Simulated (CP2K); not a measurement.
# C3H8O (1-propanol): a chain of runs

Aim: a geometry optimisation (RM1), then molecular dynamics (RM1) of C3H8O (1-propanol). 

The calculation is run with CP2K 2026.2.

3 further runs of the same task are left out: 3 set aside as unsound or not needed.

**Measured values to compare with.**

CRC Handbook of Chemistry and Physics quotes, for the gas at 298.15 K: heat of formation -61 kcal/mol.

How close the calculation comes is told below.

### Step 1. The system as given

C3H8O has 12 atoms, charge 0, and is taken as a singlet. SMILES: `CCCO`. Geometry: relaxed at PBE0-D4/def2-TZVP. This is one conformer, not always the lowest. The run starts from this shape.

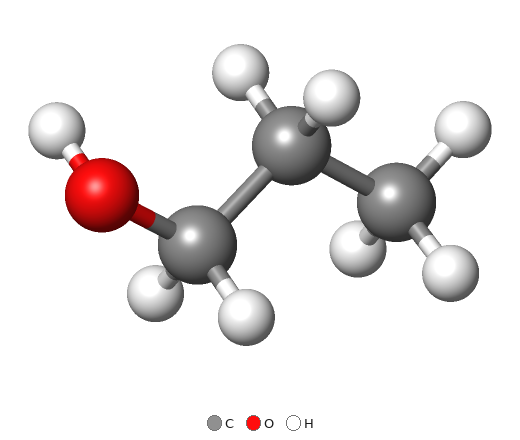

Viewed from a chosen angle; carbon grey, oxygen red, hydrogen white.

### Step 2. A geometry optimisation at RM1 (run 1)

The input, mol.inp:

```
&GLOBAL
    PROJECT mol
    RUN_TYPE GEO_OPT
    PRINT_LEVEL LOW
&END

&FORCE_EVAL
    METHOD QUICKSTEP
    &DFT
        &QS
            METHOD RM1
            EPS_DEFAULT 1.0E-10
            &SE
                &COULOMB
                    CUTOFF [angstrom] 50
                    RC_RANGE [angstrom] 0
                &END
                &EXCHANGE
                    CUTOFF [angstrom] 50
                    RC_RANGE [angstrom] 0
                &END
            &END
        &END
        &POISSON
            PERIODIC NONE
            POISSON_SOLVER ANALYTIC
        &END
        &SCF
            SCF_GUESS ATOMIC
            EPS_SCF 1.0E-06
            MAX_SCF 150
            &DIAGONALIZATION
                ALGORITHM STANDARD
            &END
            &MIXING
                METHOD DIRECT_P_MIXING
                ALPHA 0.4
            &END
        &END
        &PRINT
            &MOMENTS
                PERIODIC F
                REFERENCE COM
                MAX_MOMENT 1
            &END
            &MULLIKEN OFF
            &END
            &HIRSHFELD OFF
            &END
        &END
    &END
    &SUBSYS
        &CELL
            ABC 15.3 16.1 14.5
            PERIODIC NONE
        &END
        &COORD
            UNIT bohr
            C     -1.8313336     2.1527760    -0.4733764
            C     -0.3059467     0.2150508     0.9955077
            C      1.5157493    -1.2302117    -0.6774668
            O      3.0286641    -2.9695156     0.6649946
            H     -2.9406028     1.2587466    -1.9702285
            H     -3.1422366     3.1673700     0.7543787
            H     -0.5980983     3.5517403    -1.3632484
            H     -1.5868030    -1.1298672     1.9182610
            H      0.7713862     1.1325129     2.5038871
            H      0.4677072    -2.1780983    -2.2034207
            H      2.8359120     0.0805023    -1.5779213
            H      1.9313001    -4.1551298     1.4928836
        &END
        &TOPOLOGY
            &CENTER_COORDINATES
            &END
        &END
    &END
&END

&MOTION
    &GEO_OPT
        OPTIMIZER LBFGS
        MAX_ITER 100
        MAX_FORCE 4.5E-04
        RMS_FORCE 3.0E-04
    &END
    &PRINT
        &TRAJECTORY
            &EACH
                GEO_OPT 1
            &END
        &END
        &FORCES ON
            &EACH
                GEO_OPT 1
            &END
        &END
        &RESTART OFF
        &END
        &RESTART_HISTORY OFF
        &END
    &END
&END
```

The run is started by

```
$ OMP_NUM_THREADS=1 cp2k.psmp -i mol.inp > mol.out 2>&1
```

Output (excerpt; [...] marks lines left out):

```text
CP2K| version string:                                       CP2K version 2026.2
[...]
 GLOBAL| Method name                                                        CP2K
[...]
 GLOBAL| Run type                                                        GEO_OPT
[...]
                             - Atoms:                                         12
[...]
                             - Spherical basis functions:                     24
[...]
 Number of electrons:                                                         26
[...]
     1 P_Mix/Diag. 0.40E+00    0.0     0.60623554       -22.2488794330 -2.22E+01
[...]
  *** SCF run converged in    17 steps ***
[...]
 ENERGY| Total FORCE_EVAL ( QS ) energy [hartree]            -29.652341029495823
[...]
 OPT| Step number                                                              1
[...]
 OPT| Total energy [hartree]                                      -29.6532261809
[...]
 OPT| Step number                                                              9
[...]
 OPT| Total energy [hartree]                                      -29.6543529296
[...]
 OPT| Step number                                                             10
[...]
 OPT| Total energy [hartree]                                      -29.6543549225
[...]
 ***                    GEOMETRY OPTIMIZATION COMPLETED                      ***
[...]
     9 DIIS/Diag.  0.72E-07    0.0     0.00000015       -29.6543549225 -5.02E-12
  *** SCF run converged in     9 steps ***
  Core-core repulsion energy [eV]:                           1823.19134889960787
  Core Hamiltonian energy [eV]:                             -1271.03764820363949
  Two-electron integral energy [eV]:                        -2718.17947102007656
  Electronic energy [eV]:                                   -2630.12738371367777
  Total energy [eV]:                                         -806.93603481406990
  Atomic reference energy [eV]:                               804.21685007435985
  Heat of formation [kcal/mol]:                               -62.70589472203002
[...]
 SE_DIPOLE| Moment [Debye]          1.65916431      -0.18027202       0.14686792
 SE_DIPOLE| Derivative [a.u.]       0.00000000       0.00000000       0.00000000
 ENERGY| Total FORCE_EVAL ( QS ) energy [hartree]            -29.654354922476578
[...]
```

It took 1.2 s on 1 thread of Intel Xeon Platinum 8488C (Sapphire Rapids), shared host; peak memory 0.19 GiB.

Step by step:

```
step  energy from the first frame kept (eV)  largest force (eV/Å)
   1                                 0.0000                0.4396
   2                                -0.0114                0.4202
   3                                -0.0238                0.2983
   4                                -0.0260                0.3238
   5                                -0.0285                0.1058
   6                                -0.0295                0.0653
   7                                -0.0302                0.0632
   8                                -0.0305                0.0829
   9                                -0.0307                0.0538
  10                                -0.0307                0.0212
  11                                -0.0307                0.0212
```

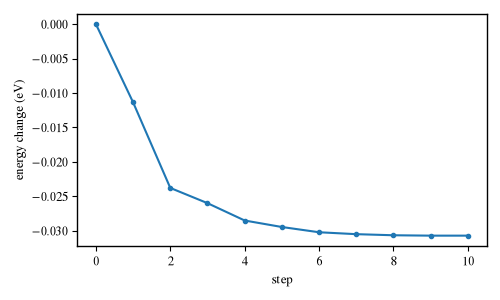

Energy along the run.

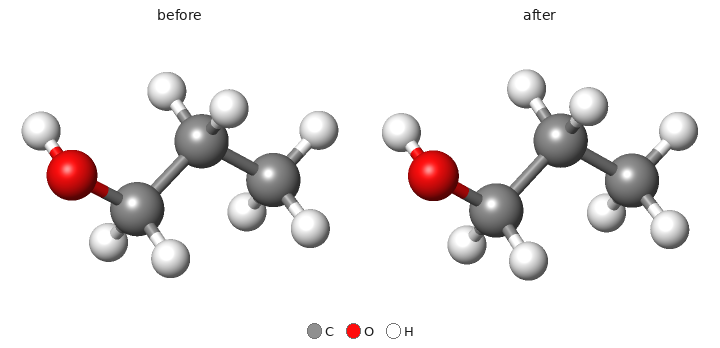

Before and after, at one scale.

After the run. Bond lengths: C1–C2 1.518 Å, C2–C3 1.534 Å, C3–O4 1.394 Å, C1–H5 1.100 Å, C1–H6 1.100 Å, C1–H7 1.100 Å, C2–H8 1.111 Å, C2–H9 1.110 Å, C3–H10 1.115 Å, C3–H11 1.112 Å, O4–H12 0.962 Å. Some angles: C1–C2–C3 110.6°, C2–C3–O4 111.4°, C1–C2–H8 110.3°, C1–C2–H9 110.6°, C3–C2–H8 110.6°, C3–C2–H9 110.0°, C2–C1–H5 112.4°, C2–C1–H6 111.6°, C2–C1–H7 112.4°, C2–C3–H10 111.1°.

(Part 1 of 2 ends here.)
